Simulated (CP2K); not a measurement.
# C3H5Cl (SMILES C/C=C/Cl) at PBE/cc-pVDZ

Aim: the vertical singlet–triplet gap of C3H5Cl at PBE/cc-pVDZ, from 2 runs. 

The results are computed with CP2K 2026.2.

2 further runs of the same task are left out: 2 that didn't finish.

**What was measured.**

From NIST CCCBDB, for the gas: dipole moment 1.97 D.

How close the calculation comes is told below.

## 1. The structure to begin with

C3H5Cl has 9 atoms, charge 0, and is taken as a singlet. As SMILES, `C/C=C/Cl`. The shape is that of a PBE0-D4/def2-TZVP optimisation.

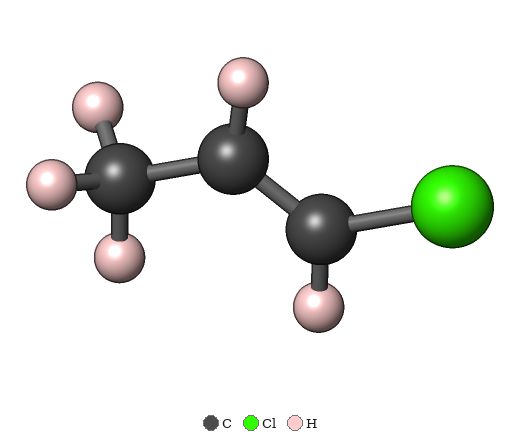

The structure, seen from a chosen angle (carbon dark grey, chlorine green, hydrogen pink).

## 2. The energy at PBE/cc-pVDZ

run.inp reads:

```
&GLOBAL
    PROJECT_NAME run
    RUN_TYPE ENERGY
    PRINT_LEVEL MEDIUM
&END

&FORCE_EVAL
    METHOD Quickstep
    &DFT
        BASIS_SET_FILE_NAME ./cc_pvdz.basis
        POTENTIAL_FILE_NAME POTENTIAL
        # Quickstep
        &QS
            METHOD GAPW
            EPS_DEFAULT 1.0E-10
        &END
        # real-space grids
        &MGRID
            CUTOFF 280
            REL_CUTOFF 50
            NGRIDS 4
        &END
        &POISSON
            PERIODIC NONE
            POISSON_SOLVER MULTIPOLE
        &END
        &SCF
            SCF_GUESS ATOMIC
            EPS_SCF 1.0E-07
            MAX_SCF 80
            ADDED_MOS 5
            &DIAGONALIZATION
                ALGORITHM STANDARD
            &END
            &MIXING
                METHOD DIRECT_P_MIXING
                ALPHA 0.4
            &END
        &END
        &XC
            &XC_FUNCTIONAL
                &GGA_X_PBE
                &END
                &GGA_C_PBE
                &END
            &END
        &END
        # extra output
        &PRINT
            &MOMENTS
                PERIODIC F
                REFERENCE COM
                MAX_MOMENT 1
            &END
            &MO ON
                ENERGIES T
                OCCUPATION_NUMBERS T
                NDIGITS 6
                &EACH
                    QS_SCF 0
                &END
                ADD_LAST NUMERIC
            &END
            &LOWDIN ON
            &END
            &HIRSHFELD OFF
            &END
        &END
    &END
    &SUBSYS
        # vacuum box
        &CELL
            ABC 8.7 11.3 10
            PERIODIC NONE
        &END
        &COORD
            UNIT bohr
            C      0.3288690     2.0441545    -0.9103945
            C      0.1503466    -0.7458371    -0.5880639
            C     -0.5134386    -1.8410279     1.5583815
            Cl    -0.7197589    -5.0691336     1.9335489
            H     -0.9438804     2.6959211    -2.4040907
            H     -0.1521041     3.0443677     0.8279457
            H      2.2408372     2.6003387    -1.4679582
            H      0.5913520    -1.9273695    -2.2079182
            H     -0.9822418    -0.8013951     3.2585114
        &END
        &TOPOLOGY
            &CENTER_COORDINATES
            &END
        &END
        &KIND C
            BASIS_SET cc-pVDZ
            POTENTIAL ALL
            LEBEDEV_GRID 194
            RADIAL_GRID 100
        &END
        &KIND Cl
            BASIS_SET cc-pVDZ
            POTENTIAL ALL
            LEBEDEV_GRID 194
            RADIAL_GRID 100
        &END
        &KIND H
            BASIS_SET cc-pVDZ
            POTENTIAL ALL
            LEBEDEV_GRID 194
            RADIAL_GRID 100
        &END
    &END
&END
```

Command:

```console
OMP_NUM_THREADS=1 cp2k.psmp -i run.inp > run.out 2>&1
```

Standard output:

```text
CP2K| version string:                                       CP2K version 2026.2
[...]
 GLOBAL| Method name                                                        CP2K
[...]
 GLOBAL| Run type                                                         ENERGY
[...]
 DFT| Spin restricted Kohn-Sham (RKS) calculation                            RKS
 DFT| Multiplicity                                                             1
[...]
 DFT| Charge                                                                   0
[...]
 FUNCTIONAL| GGA_X_PBE:
[...]
 FUNCTIONAL| GGA_C_PBE:
[...]
 QS| Method:                                                                GAPW
[...]
 QS| Density cutoff [a.u.]:                                                140.0
[...]
 QS| Relative density cutoff [a.u.]:                                        25.0
[...]
                             - Atoms:                                          9
[...]
                             - Spherical basis functions:                     85
[...]
 Number of electrons:                                                         40
[...]
     1 P_Mix/Diag. 0.40E+00    1.0     0.94658715      -577.7249722795 -5.78E+02
[...]
    17 DIIS/Diag.  0.61E-07    1.1     0.00000005      -577.1603140894  7.96E-13
  *** SCF run converged in    17 steps ***
[...]
  Overlap energy of the core charge distribution:               0.00001045398592
  Self energy of the core charge distribution:               -293.23303604820990
  Core Hamiltonian energy:                                   -285.04665496716405
  Hartree energy:                                              84.75818907935366
  Exchange-correlation energy:                                -11.04033526684417
[...]
                     Mulliken Population Analysis
 #  Atom  Element  Kind  Atomic population                           Net charge
       1     C        1          5.998562                              0.001438
       2     C        1          6.008296                             -0.008296
       3     C        1          6.084815                             -0.084815
       4     Cl       2         17.066439                             -0.066439
       5     H        3          0.950046                              0.049954
       6     H        3          0.973088                              0.026912
       7     H        3          0.949433                              0.050567
       8     H        3          1.003273                             -0.003273
       9     H        3          0.966048                              0.033952
 # Total charge                             40.000000                  0.000000
[...]
  Dipole moment [Debye]
    X=  0.2041765E+00 Y=  0.1729771E+01 Z= -0.5080024E+00  Total=      1.8143486
 ENERGY| Total FORCE_EVAL ( QS ) energy [hartree]           -577.160314089354188
[...]
```

It took 19 s on 1 thread of Arm Neoverse V1, shared host; peak memory 0.57 GiB.

## 3. The triplet, same level

molecule.inp reads:

```
&GLOBAL
  PROJECT_NAME molecule
  RUN_TYPE ENERGY
  PRINT_LEVEL MEDIUM
&END
&FORCE_EVAL
  METHOD QUICKSTEP
  &DFT
    BASIS_SET_FILE_NAME ./cc_pvdz.basis
    POTENTIAL_FILE_NAME POTENTIAL
    CHARGE 0
    MULTIPLICITY 3
    SPIN_POLARIZED T
    &QS
      METHOD GAPW
      EPS_DEFAULT 1.0E-10
    &END
    &MGRID
      CUTOFF 280
      REL_CUTOFF 50
      NGRIDS 4
    &END
    &POISSON
      PERIODIC NONE
      POISSON_SOLVER MULTIPOLE
    &END
    &SCF
      SCF_GUESS ATOMIC
      EPS_SCF 1.0E-06
      MAX_SCF 40
      &OT ON
        MINIMIZER DIIS
        PRECONDITIONER FULL_ALL
      &END
      &OUTER_SCF
        EPS_SCF 1.0E-06
        MAX_SCF 8
      &END
    &END
    &XC
      &XC_FUNCTIONAL
        &GGA_X_PBE
        &END
        &GGA_C_PBE
        &END
      &END
    &END
    &PRINT
      &MOMENTS
        PERIODIC F
        REFERENCE COM
        MAX_MOMENT 1
      &END
      &MO_CUBES
        NLUMO 3
        NHOMO -1
        WRITE_CUBE F
      &END
      &LOWDIN ON
      &END
      &HIRSHFELD OFF
      &END
    &END
  &END
  &SUBSYS
    &CELL
      ABC [angstrom] 8.7 11.3 10
      PERIODIC NONE
    &END
    &COORD
      SCALED T
      C    0.48172644   0.64313717   0.42921700
      C    0.47086782   0.51248230   0.44627400
      C    0.43049310   0.46119469   0.55985900
      Cl   0.41794368   0.31002301   0.57971200
      H    0.40431149   0.67365929   0.35017400
      H    0.45247126   0.68997699   0.52120600
      H    0.59802184   0.66918319   0.39971200
      H    0.49769195   0.45715133   0.36055500
      H    0.40197816   0.50988053   0.64982600
    &END
    &KIND C
      BASIS_SET cc-pVDZ
      POTENTIAL ALL
      LEBEDEV_GRID 194
      RADIAL_GRID 100
    &END
    &KIND Cl
      BASIS_SET cc-pVDZ
      POTENTIAL ALL
      LEBEDEV_GRID 194
      RADIAL_GRID 100
    &END
    &KIND H
      BASIS_SET cc-pVDZ
      POTENTIAL ALL
      LEBEDEV_GRID 194
      RADIAL_GRID 100
    &END
  &END
&END
```

Command:

```console
OMP_NUM_THREADS=1 cp2k.psmp -i molecule.inp -o molecule.out
```

Standard output, shortened:

```text
CP2K| version string:                                       CP2K version 2026.2
[...]
 GLOBAL| Method name                                                        CP2K
[...]
 GLOBAL| Run type                                                         ENERGY
[...]
 DFT| Spin unrestricted (spin-polarized) Kohn-Sham calculation               UKS
 DFT| Multiplicity                                                             3
[...]
 DFT| Charge                                                                   0
[...]
 FUNCTIONAL| GGA_X_PBE:
[...]
 FUNCTIONAL| GGA_C_PBE:
[...]
 QS| Method:                                                                GAPW
[...]
 QS| Density cutoff [a.u.]:                                                140.0
[...]
 QS| Relative density cutoff [a.u.]:                                        25.0
[...]
                             - Atoms:                                          9
[...]
                             - Spherical basis functions:                     85
[...]
 Number of electrons:                                                         21
[...]
     1 OT DIIS     0.15E+00    1.9     0.17547485      -553.1498781606 -5.53E+02
[...]
    14 OT DIIS     0.15E+00    2.0     0.00000044      -577.0032528227 -1.37E-09
  *** SCF run converged in    14 steps ***
[...]
  Overlap energy of the core charge distribution:               0.00001045398334
  Self energy of the core charge distribution:               -293.23303604820990
  Core Hamiltonian energy:                                   -284.80234848288308
  Hartree energy:                                              84.66890682665010
  Exchange-correlation energy:                                -11.07576667031597
[...]
                     Mulliken Population Analysis
 #  Atom  Element  Kind  Atomic population (alpha,beta) Net charge  Spin moment
       1     C        1         2.972493     3.027030     0.000477    -0.054537
       2     C        1         3.511957     2.534906    -0.046863     0.977052
       3     C        1         3.492964     2.615329    -0.108293     0.877635
       4     Cl       2         8.590285     8.411496    -0.001781     0.178789
       5     H        3         0.498599     0.446598     0.054803     0.052000
[...]
  Dipole moment [Debye]
    X=  0.1189296E+00 Y=  0.1151164E+01 Z= -0.2760197E+00  Total=      1.1897524
[...]
 HOMO - LUMO gap [eV] :    2.568541
 ENERGY| Total FORCE_EVAL ( QS ) energy [hartree]           -577.003252822744571
[...]
```

It took 1.9 min on 1 thread of Arm Neoverse V1, shared host; peak memory 0.7 GiB.

## 4. What came out

At PBE/cc-pVDZ:

```
                                        quantity          value
                           singlet: total energy  -577.16031 Eh
                          singlet: dipole moment         1.81 D
                            singlet: HOMO energy       -5.79 eV
                            singlet: LUMO energy       -0.65 eV
                          singlet: HOMO–LUMO gap        5.15 eV
                           triplet: total energy  -577.00325 Eh
                          triplet: dipole moment         1.19 D
     triplet: HOMO energy (highest over α and β)       -1.56 eV
                                   triplet: ⟨S²⟩          2.005
vertical energy of the triplet above the singlet       4.274 eV
```

In words: At this shape the triplet lies 4.27 eV (99 kcal/mol) above the singlet. At PBE/cc-pVDZ: The measured dipole moment is 1.97 D (NIST CCCBDB); the computed value is 0.16 D (8 %) too low.
